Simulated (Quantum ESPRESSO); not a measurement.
# BN (P6_3/mmc): a volume series of phonon spectra

Wanted: mode Grüneisen parameters of BN and a free-energy fit over volumes.

Measurements to reproduce:
- volume expansion coefficient 39.6 1e-6/K near room temperature (given in “Anisotropic thermo-mechanical response of layered hexagonal boron nitride and black phosphorus: application as a simultaneous pressure and temperature sensor”, 2023, arxiv:2307.07533)

Main program and level: Quantum ESPRESSO 7.5; DFT LDA, scalar-relativistic, plane waves, GBRV ultrasoft pseudopotentials.

**What experiment says.**

“Anisotropic thermo-mechanical response of layered hexagonal boron nitride and black phosphorus: application as a simultaneous pressure and temperature sensor” (2023, arxiv:2307.07533) reports for BN, hexagonal layered, AA' stacking, by synchrotron powder XRD, Le Bail (commercial high-purity powder, 300 K): lattice constant a (a at 300 K) 2.5069 ± 0.0002 Å [300 K value from polynomial fit to temperature-dependent data]; lattice constant c (c at 300 K) 6.6706 ± 0.0007 Å [300 K value from linear fit to temperature-dependent data].

The database entry behind the starting cell differs from later determinations by our own check (about 0.3 % short, minor phase), so it need not match the best structure at ambient conditions.

## Step 1: Starting point

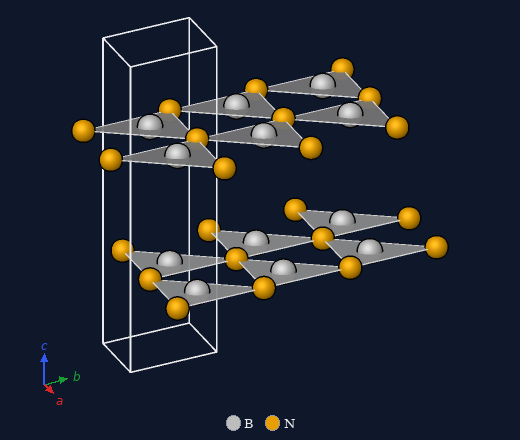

The cell as given, slightly off an axis (boron light grey, nitrogen orange). 2×3×1 cells are drawn. Some periodic images of atoms are drawn too.

## Step 2: Probe on a coarse mesh

A cheap single point shows whether the cell is a metal or an insulator and how far it is from rest; that sets the k-mesh and the occupations of what follows.

probe.in

```
&control
   calculation = 'scf'
   prefix = 'x'
   outdir = './tmp'
   pseudo_dir = './pseudo'
   tprnfor = .true.
   tstress = .true.
   verbosity = 'high'
/
&system
   ibrav = 0
   nat = 4
   ntyp = 2
   ecutwfc = 45.0
   ecutrho = 270.0
   occupations = 'smearing'
   smearing = 'gaussian'
   degauss = 0.01
/
&electrons
   conv_thr = 1.0d-07
   mixing_beta = 0.7
   electron_maxstep = 100
/
ATOMIC_SPECIES
 B      10.8100  B.upf
 N      14.0070  N.upf
CELL_PARAMETERS angstrom
     2.498240000    0.000000000    0.000000000
    -1.249120000    2.163539305    0.000000000
     0.000000000    0.000000000    6.635700000
ATOMIC_POSITIONS crystal
 B      0.333333333   0.666666667   0.250000000
 B      0.666666667   0.333333333   0.750000000
 N      0.333333333   0.666666667   0.750000000
 N      0.666666667   0.333333333   0.250000000
K_POINTS automatic
 9 9 4 0 0 0
```

Launch:

```bash
$ OMP_NUM_THREADS=1 mpirun -n 8 pw.x -nk 8 -in probe.in > probe.out
```

The log of the run:

```text
Program PWSCF v.7.5

     This program is part of the open-source Quantum ESPRESSO suite
     for quantum simulation of materials; please cite
         "P. Giannozzi et al., J. Phys.:Condens. Matter 21 395502 (2009);
         "P. Giannozzi et al., J. Phys.:Condens. Matter 29 465901 (2017);
         "P. Giannozzi et al., J. Chem. Phys. 152 154105 (2020);
     in publications or presentations arising from this work. More details at

     Message from routine setup:
     using ibrav=0 with symmetry is DISCOURAGED, use correct ibrav instead

     G-vector sticks info
     --------------------
     sticks:   dense  smooth     PW     G-vecs:    dense   smooth      PW
     Sum         421     283     85                18101     9887    1795

     Using Slab Decomposition

     bravais-lattice index     =            0
     lattice parameter (alat)  =       4.7210  a.u.
     unit-cell volume          =     242.0373 (a.u.)^3
     number of atoms/cell      =            4
     number of atomic types    =            2
     number of electrons       =        16.00
     number of Kohn-Sham states=           12
     kinetic-energy cutoff     =      45.0000  Ry
     charge density cutoff     =     270.0000  Ry
     scf convergence threshold =      1.0E-07
     mixing beta               =       0.7000
     number of iterations used =            8  plain     mixing
     Exchange-correlation= SLA  PZ   NOGX NOGC
                           (   1   1   0   0   0   0   0)

     celldm(1)=   4.720989  celldm(2)=   0.000000  celldm(3)=   0.000000
     celldm(4)=   0.000000  celldm(5)=   0.000000  celldm(6)=   0.000000

     crystal axes: (cart. coord. in units of alat)
               a(1) = (   1.000000   0.000000   0.000000 )
               a(2) = (  -0.500000   0.866025   0.000000 )
               a(3) = (   0.000000   0.000000   2.656150 )

     reciprocal axes: (cart. coord. in units 2 pi/alat)
               b(1) = (  1.000000  0.577350 -0.000000 )
               b(2) = (  0.000000  1.154701  0.000000 )
               b(3) = (  0.000000 -0.000000  0.376485 )

     PseudoPot. # 1 for B  read from file:
     ./pseudo/B.upf
     Pseudo is Ultrasoft + core correction, Zval =  3.0
     Using radial grid of  781 points,  4 beta functions with:
                l(1) =   0
                l(2) =   0
                l(3) =   1
                l(4) =   1
     Q(r) pseudized with  8 coefficients,  rinner =    1.100   1.100   1.100

     PseudoPot. # 2 for N  read from file:
     ./pseudo/N.upf
     Pseudo is Ultrasoft + core correction, Zval =  5.0
     Using radial grid of  729 points,  4 beta functions with:
                l(1) =   0
                l(2) =   0
                l(3) =   1
                l(4) =   1
     Q(r) pseudized with  8 coefficients,  rinner =    0.900   0.900   0.900

     atomic species   valence    mass     pseudopotential
     B                 3.00    10.81000     B ( 1.00)
     N                 5.00    14.00700     N ( 1.00)

     24 Sym. Ops., with inversion, found (12 have fractional translation)

                                    s                        frac. trans.

      isym =  1     identity

 cryst.   s( 1) = (     1          0          0      )
                  (     0          1          0      )
                  (     0          0          1      )

 cart.    s( 1) = (  1.0000000  0.0000000  0.0000000 )
                  (  0.0000000  1.0000000  0.0000000 )
                  (  0.0000000  0.0000000  1.0000000 )

      isym =  2     180 deg rotation - cart. axis [0,0,1]

 cryst.   s( 2) = (    -1          0          0      )    f =(  0.0000000 )
                  (     0         -1          0      )       (  0.0000000 )
                  (     0          0          1      )       ( -0.5000000 )

 cart.    s( 2) = ( -1.0000000  0.0000000  0.0000000 )    f =(  0.0000000 )
                  (  0.0000000 -1.0000000  0.0000000 )       (  0.0000000 )
                  (  0.0000000  0.0000000  1.0000000 )       ( -1.3280750 )

      isym =  3     180 deg rotation - cart. axis [0,1,0]

 cryst.   s( 3) = (    -1          0          0      )    f =(  0.0000000 )
                  (     1          1          0      )       (  0.0000000 )
                  (     0          0         -1      )       (  0.5000000 )

 cart.    s( 3) = ( -1.0000000  0.0000000  0.0000000 )    f =(  0.0000000 )
                  (  0.0000000  1.0000000  0.0000000 )       (  0.0000000 )
                  (  0.0000000  0.0000000 -1.0000000 )       (  1.3280750 )

      isym =  4     180 deg rotation - cart. axis [1,0,0]

 cryst.   s( 4) = (     1          0          0      )
                  (    -1         -1          0      )
                  (     0          0         -1      )

 cart.    s( 4) = (  1.0000000  0.0000000  0.0000000 )
                  (  0.0000000 -1.0000000  0.0000000 )
                  (  0.0000000  0.0000000 -1.0000000 )

      isym =  5      60 deg rotation - cryst. axis [0,0,1]

 cryst.   s( 5) = (     1          1          0      )    f =(  0.0000000 )
                  (    -1          0          0      )       (  0.0000000 )
                  (     0          0          1      )       ( -0.5000000 )

 cart.    s( 5) = (  0.5000000 -0.8660254  0.0000000 )    f =(  0.0000000 )
                  (  0.8660254  0.5000000  0.0000000 )       (  0.0000000 )
                  (  0.0000000  0.0000000  1.0000000 )       ( -1.3280750 )

      isym =  6      60 deg rotation - cryst. axis [0,0,-1]

 cryst.   s( 6) = (     0         -1          0      )    f =(  0.0000000 )
                  (     1          1          0      )       ( -0.0000000 )
                  (     0          0          1      )       ( -0.5000000 )

 cart.    s( 6) = (  0.5000000  0.8660254  0.0000000 )    f =(  0.0000000 )
                  ( -0.8660254  0.5000000  0.0000000 )       ( -0.0000000 )
                  (  0.0000000  0.0000000  1.0000000 )       ( -1.3280750 )

      isym =  7     120 deg rotation - cryst. axis [0,0,1]

 cryst.   s( 7) = (     0          1          0      )
                  (    -1         -1          0      )
                  (     0          0          1      )

 cart.    s( 7) = ( -0.5000000 -0.8660254  0.0000000 )
                  (  0.8660254 -0.5000000  0.0000000 )
                  (  0.0000000  0.0000000  1.0000000 )

      isym =  8     120 deg rotation - cryst. axis [0,0,-1]

 cryst.   s( 8) = (    -1         -1          0      )
                  (     1          0          0      )
                  (     0          0          1      )

 cart.    s( 8) = ( -0.5000000  0.8660254  0.0000000 )
[...]
k = 0.1111 0.4491 0.0000 (  1237 PWs)   bands (ev):

[...]
k = 0.1111 0.4491 0.0941 (  1240 PWs)   bands (ev):

[...]
k = 0.1111 0.4491-0.1882 (  1232 PWs)   bands (ev):

[...]
k = 0.1111 0.5774 0.0000 (  1245 PWs)   bands (ev):

[...]
k = 0.1111 0.5774 0.0941 (  1238 PWs)   bands (ev):

[...]
k = 0.1111 0.5774-0.1882 (  1242 PWs)   bands (ev):

[...]
k = 0.2222 0.3849 0.0000 (  1241 PWs)   bands (ev):

[...]
k = 0.2222 0.3849 0.0941 (  1241 PWs)   bands (ev):

[...]
occupation numbers
[...]
k = 0.2222 0.3849-0.1882 (  1238 PWs)   bands (ev):

[...]
occupation numbers
[...]
k = 0.2222 0.5132 0.0000 (  1243 PWs)   bands (ev):

[...]
occupation numbers
[...]
k = 0.2222 0.5132 0.0941 (  1242 PWs)   bands (ev):

[...]
occupation numbers
[...]
k = 0.2222 0.5132-0.1882 (  1244 PWs)   bands (ev):

    -9.5743  -9.5743  -3.6490  -3.6490  -1.5762  -1.5762   3.9313   3.9313
     9.4084   9.4084  16.5429  16.5429

     occupation numbers
     1.0000   1.0000   1.0000   1.0000   1.0000   1.0000   1.0000   1.0000
     0.0000   0.0000   0.0000   0.0000

          k = 0.3333 0.5774 0.0000 (  1251 PWs)   bands (ev):

    -9.2265  -9.2265  -3.5725  -3.4041  -2.5516  -2.5516   4.4117   4.4117
     9.2541   9.2541  14.8900  17.5517

     occupation numbers
     1.0000   1.0000   1.0000   1.0000   1.0000   1.0000   1.0000   1.0000
     0.0000   0.0000   0.0000   0.0000

          k = 0.3333 0.5774 0.0941 (  1248 PWs)   bands (ev):

    -9.2263  -9.2263  -3.5484  -3.4294  -2.5554  -2.5554   4.4550   4.4550
     9.1377   9.1377  15.2132  17.8879

     occupation numbers
     1.0000   1.0000   1.0000   1.0000   1.0000   1.0000   1.0000   1.0000
     0.0000   0.0000   0.0000   0.0000

          k = 0.3333 0.5774-0.1882 (  1260 PWs)   bands (ev):

    -9.2262  -9.2262  -3.4895  -3.4895  -2.5593  -2.5593   4.4996   4.4996
     9.0230   9.0230  16.1228  16.1228

     occupation numbers
     1.0000   1.0000   1.0000   1.0000   1.0000   1.0000   1.0000   1.0000
     0.0000   0.0000   0.0000   0.0000

     the Fermi energy is     6.5980 ev

!    total energy              =     -53.46804599 Ry
     estimated scf accuracy    <          4.8E-09 Ry
     smearing contrib. (-TS)   =      -0.00000000 Ry
     internal energy E=F+TS    =     -53.46804599 Ry

     The total energy is F=E-TS. E is the sum of the following terms:
     one-electron contribution =     -16.24134102 Ry
     hartree contribution      =      16.33684329 Ry
     xc contribution           =     -16.81928210 Ry
     ewald contribution        =     -36.74426616 Ry

     convergence has been achieved in   7 iterations

     Forces acting on atoms (cartesian axes, Ry/au):

     atom    1 type  1   force =    -0.00000000   -0.00000000    0.00000000
     atom    2 type  1   force =     0.00000000    0.00000000   -0.00000000
     atom    3 type  2   force =    -0.00000000    0.00000000    0.00000000
     atom    4 type  2   force =    -0.00000000   -0.00000000    0.00000000
     The non-local contrib.  to forces
     atom    1 type  1   force =    -0.00000000   -0.00000000    0.00000000
     atom    2 type  1   force =     0.00000000    0.00000000    0.00000000
     atom    3 type  2   force =     0.00000000   -0.00000000    0.00000000
     atom    4 type  2   force =     0.00000000    0.00000000    0.00000000
     The ionic contribution  to forces
     atom    1 type  1   force =     0.00000002   -0.00000001   -0.00000000
     atom    2 type  1   force =    -0.00000002    0.00000001    0.00000000
     atom    3 type  2   force =     0.00000002   -0.00000001    0.00000000
     atom    4 type  2   force =    -0.00000002    0.00000001    0.00000000
     The local contribution  to forces
     atom    1 type  1   force =    -0.00000000    0.00000000    0.00000000
     atom    2 type  1   force =     0.00000001   -0.00000000    0.00000000
     atom    3 type  2   force =     0.00000002   -0.00000001   -0.00000001
     atom    4 type  2   force =    -0.00000006    0.00000003   -0.00000001
     The core correction contribution to forces
[...]
The Hubbard contrib.    to forces
     atom    1 type  1   force =     0.00000000    0.00000000    0.00000000
     atom    2 type  1   force =     0.00000000    0.00000000    0.00000000
     atom    3 type  2   force =     0.00000000    0.00000000    0.00000000
     atom    4 type  2   force =     0.00000000    0.00000000    0.00000000
     The SCF correction term to forces
     atom    1 type  1   force =    -0.00000000    0.00000000    0.00000000
     atom    2 type  1   force =     0.00000000   -0.00000000    0.00000000
     atom    3 type  2   force =    -0.00000000    0.00000000    0.00000000
     atom    4 type  2   force =     0.00000000   -0.00000000    0.00000000

     Total force =     0.000000     Total SCF correction =     0.000000

     Computing stress (Cartesian axis) and pressure

          total   stress  (Ry/bohr**3)                   (kbar)     P=      -20.71
  -0.00019066  -0.00000000   0.00000000          -28.05       -0.00        0.00
   0.00000000  -0.00019066   0.00000000            0.00      -28.05        0.00
   0.00000000   0.00000000  -0.00004102            0.00        0.00       -6.03

     kinetic stress (kbar)  11680.79     -0.00      0.00
                               -0.00  11680.79     -0.00
                                0.00     -0.00  12915.37

     local   stress (kbar) -20771.41     -0.00      0.00
                               -0.00 -20771.41      0.00
                                0.00      0.00  18856.12

     nonloc. stress (kbar)   2576.24     -0.00      0.00
                               -0.00   2576.24     -0.00
                                0.00     -0.00   2514.90

     hartree stress (kbar)   7420.05      0.00     -0.00
                                0.00   7420.05      0.00
                               -0.00      0.00  -4910.92

     exc-cor stress (kbar)  -1606.11      0.00      0.00
                                0.00  -1606.11      0.00
                                0.00      0.00  -1606.11

     corecor stress (kbar)  -1380.33     -0.00     -0.00
                               -0.00  -1380.33     -0.00
                               -0.00     -0.00  -1337.57

     ewald   stress (kbar)   2052.72      0.00      0.00
                                0.00   2052.72     -0.00
                                0.00     -0.00 -26437.82

     hubbard stress (kbar)      0.00      0.00      0.00
                                0.00      0.00      0.00
                                0.00      0.00      0.00

     DFT-D   stress (kbar)      0.00      0.00      0.00
[...]
XDM     stress (kbar)      0.00      0.00      0.00
[...]
dft-nl  stress (kbar)      0.00      0.00      0.00
                                0.00      0.00      0.00
                                0.00      0.00      0.00

     TS-vdW  stress (kbar)      0.00      0.00      0.00
                                0.00      0.00      0.00
                                0.00      0.00      0.00

     MDB     stress (kbar)      0.00      0.00      0.00
                                0.00      0.00      0.00
                                0.00      0.00      0.00

     3D-RISM stress (kbar)      0.00      0.00      0.00
                                0.00      0.00      0.00
                                0.00      0.00      0.00

     Writing all to output data dir ./tmp/x.save/ :
     XML data file, charge density, pseudopotentials, collected wavefunctions

   JOB DONE.
```

It took 2.2 s on 8 MPI ranks of Arm Neoverse V1, shared host.

Numbers from this step:

```
volume per atom   : 8.967 Å³
pressure          : -2.071 GPa
gap on the k-mesh : 4.225 eV
```

The start is under -2.1 GPa at this level and looks like an insulator or semiconductor on this mesh.

(Part 1 of 9 ends here.)

[Logs are printed without paths, hosts, clocks, repeated set-up lines and the standing remarks that a program may print on its own settings, such as how far it seeks lower states.]

[Hosts, paths, dates, database ids (printed as entryN), source tags and the programs' standing remarks are cut or masked in the printed files.]

[A step with changed settings may run another functional than the one named; its input shows which.]

[Of the runs on displaced cells, only some may be shown.]
